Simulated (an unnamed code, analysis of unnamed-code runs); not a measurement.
# H_i (bond centre, by S) (0) in a 56-atom cell of Al2ZnS4 (Fd-3m), part 2 of 2

Wanted: the geometry of H_i (bond centre, by S) at charge 0 in Al2ZnS4 (Fd-3m), and the states that it brings. We take a cell of 56 host atoms with 1 H put in.

unnamed code; plane-wave PAW DFT, PBEsol; relaxation and single points of a defect supercell.

So far: Starting point; Geometry, PBEsol.

## (3) Single point

Level of this step: plane-wave PAW DFT, PBEsol; single point of a neutral defect supercell on the structure relaxed with PBEsol; PAW set soft_1 (unnamed code).

The relaxed structure is kept and the sampling changed to a 2×2×2 shifted mesh. This run also reports how far each state near the gap is spread, and the spin density at the nuclei.

The sampling is now a 2×2×2 shifted mesh.

q0_M1.point/input.yaml

```yaml
crystal:
  checkpoint: "../q0_M1.relax_smeared.run"
  host: checkpoint
basis:
  ecutwfc: 420
  xc_grid: 2
hamiltonian:
  xc: pbesol
  pseudopotentials: { kind: paw, paw: { folder: soft_1 }, xc_functional: pbe }
kpoints:
  mp_grid: { grid: [2, 2, 2], shift: [0.5, 0.5, 0.5] }
magnetization:
  spin_polarized: true
  initial_magnetization: 1
  spin_locking: { lock_magnetization: hard }
scf:
  occupations: { method: fermi_dirac, width: 0.01 }
  max_iter: 60
output:
  forces: true
  eigenvalues: true
  charged_corrections:
    epsilon: 6.54
    static_epsilon: 11.03
    defect_position: [0.317188, 0.682812, 0.682812]
  eigenstates: { localisation: true }
  populations: true
  efg: {}
  band_densities: [{ bands: [v1, v1] }, { bands: [c1, c1] }]
  write_density: true
  write_potential: true
  volumetric_format: npy
checkpoint:
  read: "../q0_M1.relax_smeared.run"
  write: "../q0_M1.point.run"
  compress: false
  write_wavefunctions: false
  write_every: 100000
```

Started as:

```bash
> dft run input.yaml --threads 4 --pin off --max-ram 7536MiB --backend cpu --events-out ev --progress --plain --runs-dir out
```

Numbers of over 12 decimals in the logs are rounded to 6 here.

Log:

```text
[...]
crystal.checkpoint: the structure is that of <dir>, a `relax` run, at its step 9: its result, under pbesol at a charge of 0 e; 57 atoms read, 0 with a starting moment; crystal.structure_sha256 for this input is
[...]
Crystal: 57 atoms, lattice volume = 992.076 Å³
Basis set: ecut = 420 eV, 19381 PW (Γ), exchange–correlation on 144×144×144 points (8 copies of the dense FFT grid, shifted against one another)
Bands: 226, of which v1, the nominal top of the filled ones, is band 169 counted from 1 (168 counted from 0)
Symmetry: 1 space group operations
[...]
k-points: 4 of 8 (time reversal used)
[...]
Starting moments: Σ|m| = 1 μB on 57 of 57 sites; this step starts from the density that it was given
[...]
SCF iter   9: F=-63029.702581 eV  HF=-63029.702581 eV  |F-HF|=1.00e-8  |Δ(HF+E_count)|=   1.12e-8  Δρ=6.35e-7 (↑6.35e-7 ↓5.70e-7)  dr2=1.29e-8  dr2_m=3.19e-10  M=1.000 μB ∫|m|=1.037 μB  ethr=2.97e-11  ⟨swp⟩=20.6  Hψ=16776  notcnv=0
SCF 1 converged in 9 iterations: F = -63029.702581 eV  dr2 = 1.29e-8
[...]
SCF converged after 9 iterations
Stability checked in part: among states of this total moment the steps that led to this state did not find it unstable. No probe was made; neither looks for a lower state of another moment (fixed_total_moment; see scf.lower_state_search)
Magnetization: 1.0000 μB (169.0000 up, 168.0000 down)
Absolute magnetization: 1.0442 μB (∫|ρ↑−ρ↓|, with the PAW one-centre terms)
[...]
Per-site moments (μB) at R_I (Å): [(0.00315974, 0.971759), (0.0037128, 0.980033), (0.001845, 0.989937), [... 54 left out ...]
Free energy (F): -63029.702581 eV
[...]
Internal energy: -63029.702580 eV  (E = F + TS)
E sigma→0 (E₀):  -63029.702581 eV
Entropy (-TS):   -0.000000 eV (-0.000 meV/atom)
Fermi energy:    8.637570 (↑ 8.722629, ↓ 7.403404) eV
[...]
--- Forces (eV/Å), atoms counted from 1 ---
  atom   1  Al    -0.01268914     0.02882387     0.01117677
  atom   2  Al    -0.04524022    -0.04267984     0.02978705
  [... 3 atoms left out ...]
  atom   6  Al    -0.01281083     0.01052174     0.03058910
  [... 5 atoms left out ...]
  atom  12  Al    -0.02789227     0.01323315     0.01408124
  [... 5 atoms left out ...]
  atom  18  Zn    -0.01127827     0.01129354     0.00965664
  [... 7 atoms left out ...]
  atom  26  S      0.09184954    -0.09315501    -0.09762553
  [... 3 atoms left out ...]
  atom  30  S      0.00274405     0.02816287     0.00384695
  [... 3 atoms left out ...]
  atom  34  S     -0.01313892    -0.03954453    -0.03816400
  [... 15 atoms left out ...]
  atom  50  S      0.03913879    -0.03713170     0.01392376
  [... 3 atoms left out ...]
  atom  54  S      0.04002733     0.01350154    -0.03682927
  [... 2 atoms left out ...]
  atom  57  H     -0.14498858     0.14468165     0.14386461
  max |Σ_I F_I| component: 1.02e-5 eV/Å
--- PAW observables at the nuclei: V_zz in 10²¹ V/m², potentials from the cell's mean, atoms counted from 1 ---
  atom   1  Al V_zz =    -0.567578   η = 0.1920   by run symmetry: allowed
            electrostatic potential = -1227.692211 V   contact ρ = 10084.118799 e/Å³   contact ρ_s (e/Å³): all electrons +0.058483, valence +0.059799
  [... 8 lines on atoms farther from the defect left out ...]
  atom   6  Al V_zz =    -0.560237   η = 0.1888   by run symmetry: allowed
[...]
atom  12  Al V_zz =    -0.571664   η = 0.1929   by run symmetry: allowed
[...]
atom  18  Zn V_zz =    +5.476342   η = 0.0008   by run symmetry: allowed
[...]
atom  26  S  V_zz =   +10.726625   η = 0.0012   by run symmetry: allowed
[...]
atom  30  S  V_zz =    +2.934017   η = 0.1566   by run symmetry: allowed
[...]
atom  34  S  V_zz =    +3.882859   η = 0.0012   by run symmetry: allowed
[...]
atom  50  S  V_zz =    +3.889833   η = 0.0029   by run symmetry: allowed
[...]
atom  54  S  V_zz =    +3.884986   η = 0.0025   by run symmetry: allowed
[...]
atom  57  H  V_zz =    +1.512855   η = 0.0007   by run symmetry: allowed
[...]
--- Band table (eV; the first three rows and the last of 8) ---
[...]
[... further k-points left out ...]
--- Löwdin populations: 57 sites ---
  site symbol       q [e]    m [muB]
     0     Al      2.5651     0.0042
     1     Al      2.5677     0.0075
  [... 3 atoms left out ...]
     5     Al      2.5652     0.0042
  [... 5 atoms left out ...]
    11     Al      2.5651     0.0042
  [... 5 atoms left out ...]
    17     Zn     10.7082     0.0396
  [... 7 atoms left out ...]
    25      S      6.0759     0.1915
  [... 3 atoms left out ...]
    29      S      6.4385     0.0015
  [... 3 atoms left out ...]
    33      S      6.4219     0.0147
  [... 15 atoms left out ...]
    49      S      6.4229     0.0143
  [... 3 atoms left out ...]
    53      S      6.4223     0.0145
  [... 2 atoms left out ...]
    56      H      1.1402     0.1945
  spilling = 0.010645 (of n_electrons = 337.000000)
--- Band densities, each state counted as filled ---
  window                                       electrons  max residual (eV)  cut levels
  bands: [v1, v1]                    1.000000 + 1.000000             1.6e-4           0
  bands: [c1, c1]                    1.000000 + 1.000000             2.6e-4           0
```

It took 2.4 min on 4 threads of Arm Neoverse V2, shared host; peak memory 4.5 GiB; 9.3 min of CPU time.

Under PBEsol at a 2×2×2 shifted mesh the largest force component on this structure is 0.14 eV/Å, so it isn't at rest in these settings.

From eigenstates.tsv, first k-point; energies on the run's zero. The participation number counts the atoms that a state is spread over, of 57; bands count from 0.

```
spin  band  energy (eV)  occupation  participation  largest share on  share
down   162        5.680        1.00           38.9               S32   0.05
down   163        5.959        1.00           34.2               S31   0.06
down   164        5.970        1.00           37.5               S32   0.05
down   165        5.984        1.00           35.8               S35   0.05
down   166        6.098        1.00           42.4               S33   0.04
down   167        6.112        1.00           43.3               S44   0.03
down   168        8.692        0.00           21.0               H57   0.13
down   169        9.070        0.00           47.7              Zn18   0.05
down   170        9.278        0.00           42.6               Al5   0.04
down   171        9.312        0.00           31.5               H57   0.09
down   172        9.809        0.00           40.9              Zn21   0.06
  up   163        5.951        1.00           34.0               S31   0.06
  up   164        5.962        1.00           37.6               S32   0.05
  up   165        5.975        1.00           35.8               S35   0.05
  up   166        6.090        1.00           42.1               S33   0.04
  up   167        6.104        1.00           43.1               S44   0.03
  up   168        8.422        1.00           12.3               H57   0.18
  up   169        9.036        0.00           48.8              Zn18   0.05
  up   170        9.193        0.00           41.9               S26   0.05
  up   171        9.261        0.00           42.6               Al2   0.04
  up   172        9.783        0.00           44.1              Zn21   0.05
  up   173        9.883        0.00           44.3              Zn18   0.05
```

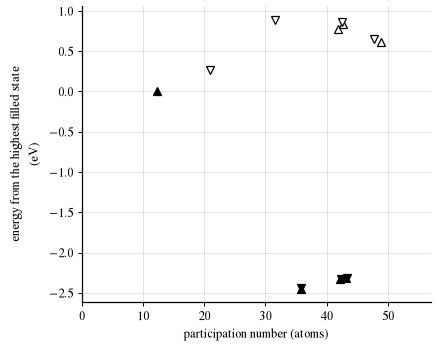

States next to the filling edge at the first k-point: energy against spread. Filled marks are occupied, open marks empty; triangles up and down are the spins.

Under PBEsol at the first k-point of a 2×2×2 shifted mesh, the highest filled state is spin up, spread over 12 of 57 atoms, and the lowest empty one, 0.27 eV above it, is spin down, spread over 21 of 57 atoms.

Löwdin populations of the atoms near the centre, and their excess over far atoms of the same element, which can also hold differences between inequivalent host sites (the log counts sites from 0):

```
atom  distance from the centre (Å)  electrons  excess
 H57                          0.05      1.140       -
 S26                          1.43      6.076  -0.362
Zn18                          1.78     10.708   0.007
 S50                          2.99      6.423  -0.015
 S54                          3.00      6.422  -0.016
 S34                          3.00      6.422  -0.016
 Al6                          3.29      2.565  -0.001
 Al1                          3.29      2.565  -0.001
```

The largest moments in the atoms' spheres: H57 0.07, S26 0.04, Zn18 0.02, S34 0.01, S54 0.01, S50 0.01 μB.

Contact couplings A = (2/3) μ0 ge μB gN μN ρs / (2S h), for each element's most abundant magnetic isotope:

```
atom  isotope  distance from the centre (Å)  contact spin density (e/Å³)  A (MHz)
 H57       1H                          0.05                        0.271    179.4
Zn18     67Zn                          1.78                         4.00    166.2
 S26      33S                          1.43                         1.95     99.2
Al16     27Al                          4.11                        0.407     70.3
Al13     27Al                          4.11                        0.407     70.2
Al14     27Al                          4.11                        0.406     70.2
Zn17     67Zn                          6.16                         1.22     50.7
Zn20     67Zn                          6.16                         1.22     50.5
Zn19     67Zn                          6.16                         1.21     50.2
Al15     27Al                          5.34                        0.269     46.5
```

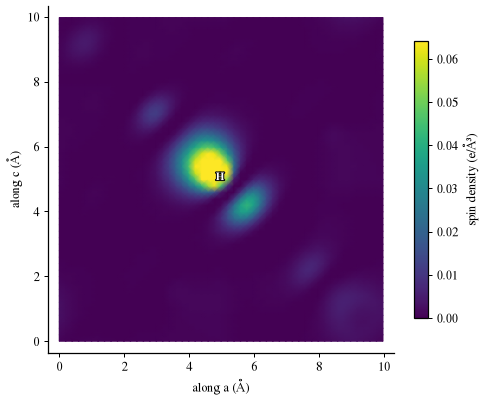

Spin density in the ac plane at fractional y = 0.683, through the centre, with atoms of H within 0.45 Å of it.

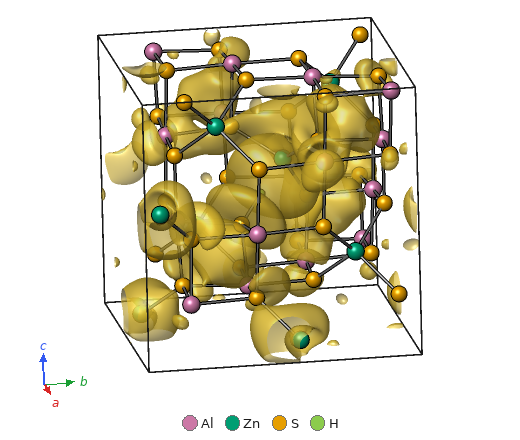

Surface of spin density = 0.0014 e/Å³, which holds about 70 % of the integral of its size.

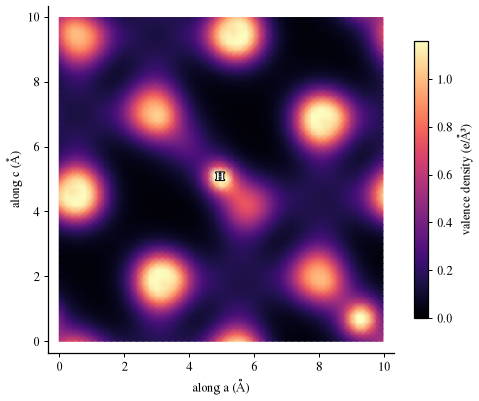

Valence density in the ac plane at fractional y = 0.683, through the centre, with atoms of H within 0.45 Å of it. It is the smooth field of the valence electrons, not physical close to the nuclei.

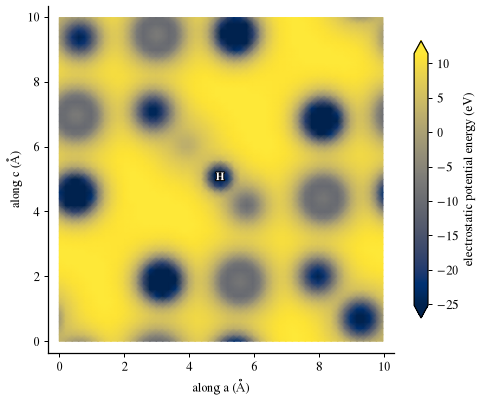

Electrostatic potential energy in the ac plane at fractional y = 0.683, through the centre, with atoms of H within 0.45 Å of it. With pseudopotentials it is smooth inside the atoms' cores, unlike the true potential.

From the caveats of place-levels on the PBEsol run of this state at a 2×2×2 shifted mesh, each cut to its opening words:

- charge 0 (1 μB): its displacements don't fall off away from the defect: farther atoms stand 0.014 Å off the host's places

## (4) Results

```json
{"charge": "0", "total moment": "1.00 μB, locked in the input", "energy gained in the first finished relaxation of this state as set up": "5.30 eV, from the start as set up", "largest displacement from the places given at the start": "0.62 Å", "neighbours of H57": "S 1.48, Zn 1.74, S 2.96, S 2.97, S 2.97, Al 3.32, Al 3.32, Al 3.33 Å", "highest filled state at the first k-point": "spin up, spread over 12 of 57 atoms", "lowest empty state at the first k-point": "0.27 eV above it, spin down, spread over 21 of 57 atoms", "largest contact hyperfine coupling": "179 MHz (1H, H57)"}
```

At charge 0 the cell relaxes by 5.30 eV from its start (a figure that depends in part on that start) in its first finished relaxation; after the last one (PBEsol) atoms stand up to 0.62 Å from the places given at the start; at the first k-point the highest filled state is spread over 12 of 57 atoms and the lowest empty one lies 0.27 eV above it. place-levels (PBEsol) holds charge 0 at 1 μB, and puts (+1/0) at 2.25 eV above the valence top, with a gap of 2.37 eV. The energy fell by 5.302 eV from the randomly displaced start; against the sites as typed, Zn18 ends farthest off, by 0.62 Å, once the mean shift is taken out. Limits: PBEsol makes the gap too small and tends to spread out bound carriers; force components of up to 0.14 eV/Å remain in a run at the final settings.

[Logs are printed without paths, hosts, clocks, repeated set-up lines and the standing remarks that a program may print on its own settings, such as how far it seeks lower states.]

[Hosts, paths, dates, database ids (printed as entryN), source tags and the programs' standing remarks are cut or masked in the printed files.]

[A defect's name tells the site on which it was built; relaxed atoms can leave that site.]

[For some hosts the program warned that the k-mesh of the response run may be too coarse for force constants and the static dielectric constant; such warnings are not shown here.]
